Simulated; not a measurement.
# Which axis? Three views of SnP₃

SnP₃ (space group R3̄m, No. 166); a = 7.391 Å and c = 10.245 Å. This is the relaxed structure, by PBEsol.

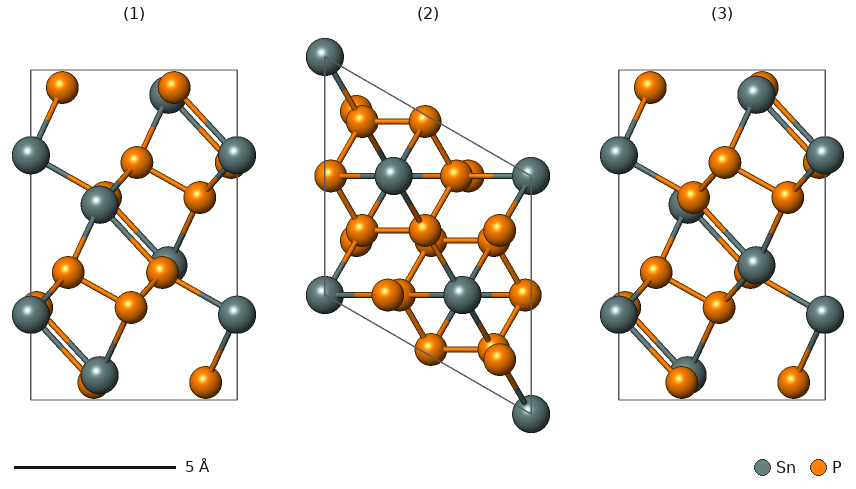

## Read from the plot

1. Which panel looks down c?

## Answers

1. Panel (2). Down c the outline of a hexagonal cell is a rhombus with angles of 60° and 120°, 7.39 Å on a side. The other two show rectangles of 6.40 by 10.24 Å, since a and b make an angle of 120° and so one of them is seen foreshortened.

Atoms that lie behind one another merge in such a view: the 30 balls drawn show at 20 places down a, 20 places down b and 24 places down c.

Whether SnP₃ takes this structure at room conditions isn't tested here.

Run time: 22 s on 4 threads of Arm Neoverse V1, shared host (cell relaxation, PBEsol, SnP3, 8 atoms, k-mesh 7×7×7, cutoff 420 eV).
